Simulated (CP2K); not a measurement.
# CH4O (methanol): GFN1-xTB

Aim: the vertical ionisation energy of CH4O (methanol) at GFN1-xTB, from 2 runs. 

The results are computed with CP2K 2026.2.

1 further run of the same task is left out (it didn't finish).

**The experiment to reproduce.**

NIST CCCBDB quotes, for the gas: vertical ionisation energy 10.96 eV.

How close the calculation comes is told below.

## (1) The molecule

CH4O: 6 atoms, total charge 0, spin state singlet. SMILES: `CO`. The coordinates come from a PBE0-D4/def2-TZVP relaxation.

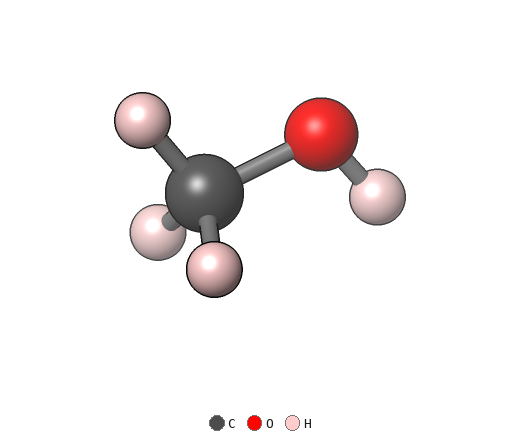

Viewed from a chosen angle; carbon dark grey, oxygen red, hydrogen pink.

## (2) A single-point energy at GFN1-xTB

run.inp

```
&GLOBAL
   PROJECT_NAME run
   RUN_TYPE ENERGY
   PRINT_LEVEL MEDIUM
&END
&FORCE_EVAL
   METHOD QS
   &DFT
      CHARGE 0
      MULTIPLICITY 1
      ! Quickstep
      &QS
         METHOD XTB
         EPS_DEFAULT 1.0E-10
         &XTB
            GFN_TYPE 1
            CHECK_ATOMIC_CHARGES F
         &END
      &END
      ! no periodic images
      &POISSON
         PERIODIC NONE
         POISSON_SOLVER ANALYTIC
      &END
      &SCF
         SCF_GUESS ATOMIC
         EPS_SCF 1.0E-06
         MAX_SCF 80
         ADDED_MOS 8
         &DIAGONALIZATION
            ALGORITHM STANDARD
         &END
         &MIXING
            METHOD BROYDEN_MIXING
            ALPHA 0.3
            NBUFFER 8
         &END
      &END
      ! extra output
      &PRINT
         &MOMENTS
            PERIODIC F
            REFERENCE COM
            MAX_MOMENT 1
         &END
         &MO ON
            ENERGIES T
            OCCUPATION_NUMBERS T
            NDIGITS 6
            &EACH
               QS_SCF 0
            &END
            ADD_LAST NUMERIC
         &END
         &HIRSHFELD OFF
         &END
      &END
   &END
   &SUBSYS
      &CELL
         ABC [angstrom] 11.7 12 12.2
         PERIODIC NONE
      &END
      &COORD
         SCALED T
         C    0.49184188   0.48187917   0.47388934
         O    0.48529487   0.52553750   0.58092213
         H    0.42549145   0.41846250   0.46690574
         H    0.57450855   0.44219583   0.45720902
         H    0.47608974   0.54536250   0.41096311
         H    0.54316667   0.58153750   0.58903689
      &END
   &END
&END
```

Run with:

```bash
$ OMP_NUM_THREADS=1 cp2k.psmp -i run.inp > run.out 2>&1
```

Output:

```text
CP2K| version string:                                       CP2K version 2026.2
[...]
 GLOBAL| Method name                                                        CP2K
[...]
 GLOBAL| Run type                                                         ENERGY
[...]
                             - Atoms:                                          6
[...]
                             - Spherical basis functions:                     16
[...]
 Number of electrons:                                                         14
[...]
     1 NoMix/Diag. 0.30E+00    0.0     0.45582052        -8.8902999968 -8.89E+00
[...]
    21 Broy./Diag. 0.30E+00    0.0     0.00000047        -8.9609477823  1.77E-06
  *** SCF run converged in    21 steps ***
[...]
 TB_DIPOLE| Moment [Debye]          1.09194408       0.41697198      -1.30347967
 TB_DIPOLE| Derivative [a.u.]       0.00000000       0.00000000       0.00000000
[...]
 ENERGY| Total FORCE_EVAL ( QS ) energy [hartree]             -8.960947782337232
[...]
```

It took 0.39 s on 1 thread of Arm Neoverse V1, shared host.

## (3) The doublet cation

qs.inp

```
&GLOBAL
  PROJECT_NAME qs
  RUN_TYPE ENERGY
  PRINT_LEVEL MEDIUM
&END GLOBAL

&FORCE_EVAL
  METHOD Quickstep
  &DFT
    CHARGE 1
    MULTIPLICITY 2
    SPIN_POLARIZED T
    &QS
      METHOD XTB
      EPS_DEFAULT 1.0E-10
      &XTB
        GFN_TYPE 1
        CHECK_ATOMIC_CHARGES F
      &END XTB
    &END QS
    &POISSON
      PERIODIC NONE
      POISSON_SOLVER ANALYTIC
    &END POISSON
    &SCF
      SCF_GUESS ATOMIC
      EPS_SCF 1.0E-06
      MAX_SCF 80
      ADDED_MOS 8
      &DIAGONALIZATION
        ALGORITHM STANDARD
      &END DIAGONALIZATION
      &MIXING
        METHOD BROYDEN_MIXING
        ALPHA 0.3
        NBUFFER 8
      &END MIXING
    &END SCF
    &PRINT
      &MOMENTS
        PERIODIC F
        REFERENCE COM
        MAX_MOMENT 1
      &END MOMENTS
      &MO ON
        ENERGIES T
        OCCUPATION_NUMBERS T
        NDIGITS 6
        &EACH
          QS_SCF 0
        &END EACH
        ADD_LAST NUMERIC
      &END MO
      &HIRSHFELD OFF
      &END HIRSHFELD
    &END PRINT
  &END DFT
  &SUBSYS
    &CELL
      ABC 11.7 12 12.2
      PERIODIC NONE
    &END CELL
    &COORD
      SCALED T
      C    0.49184188   0.48187917   0.47388934
      O    0.48529487   0.52553750   0.58092213
      H    0.42549145   0.41846250   0.46690574
      H    0.57450855   0.44219583   0.45720902
      H    0.47608974   0.54536250   0.41096311
      H    0.54316667   0.58153750   0.58903689
    &END COORD
  &END SUBSYS
&END FORCE_EVAL
```

Run with:

```bash
$ OMP_NUM_THREADS=1 cp2k.psmp -i qs.inp > qs.out 2>&1
```

Output:

```text
CP2K| version string:                                       CP2K version 2026.2
[...]
 GLOBAL| Method name                                                        CP2K
[...]
 GLOBAL| Run type                                                         ENERGY
[...]
                             - Atoms:                                          6
[...]
                             - Spherical basis functions:                     16
[...]
 Number of electrons:                                                          7
[...]
     1 NoMix/Diag. 0.30E+00    0.0     0.50922097        -8.1882320743 -8.19E+00
[...]
    20 Broy./Diag. 0.30E+00    0.0     0.00000091        -8.3352838647  2.26E-06
  *** SCF run converged in    20 steps ***
[...]
 TB_DIPOLE| Moment [Debye]          1.81454917       0.21723687      -3.22298522
 TB_DIPOLE| Derivative [a.u.]       0.00000000       0.00000000       0.00000000
[...]
 ENERGY| Total FORCE_EVAL ( QS ) energy [hartree]             -8.335283864652801
[...]
```

It took 0.41 s on 1 thread of Arm Neoverse V1, shared host.

## (4) Summary of results

At GFN1-xTB:

```
                                               quantity         value
                             singlet CH4O: total energy   -8.96095 Eh
singlet CH4O: dipole moment (from atomic charges alone)        1.75 D
                              singlet CH4O: HOMO energy     -12.53 eV
                              singlet CH4O: LUMO energy      -3.77 eV
                            singlet CH4O: HOMO–LUMO gap       8.76 eV
                        singlet CH4O: dispersion energy  -1.95 kJ/mol
                           doublet cation: total energy   -8.33528 Eh
     doublet cation: HOMO energy (highest over α and β)     -21.45 eV
      doublet cation: LUMO energy (lowest over α and β)     -21.45 eV
                      doublet cation: dispersion energy  -1.95 kJ/mol
     vertical ionisation energy (to the doublet cation)     17.025 eV
```

In words: The vertical ionisation energy comes to 17.03 eV (393 kcal/mol). The measured vertical value is 10.96 eV (NIST CCCBDB): this level is 6.07 eV (55 %) too high. No empirical shift is applied, and without it xTB methods put this difference several eV too high. The dipole (singlet CH4O) comes from point charges on the atoms alone, without atomic dipoles, so it is partial.
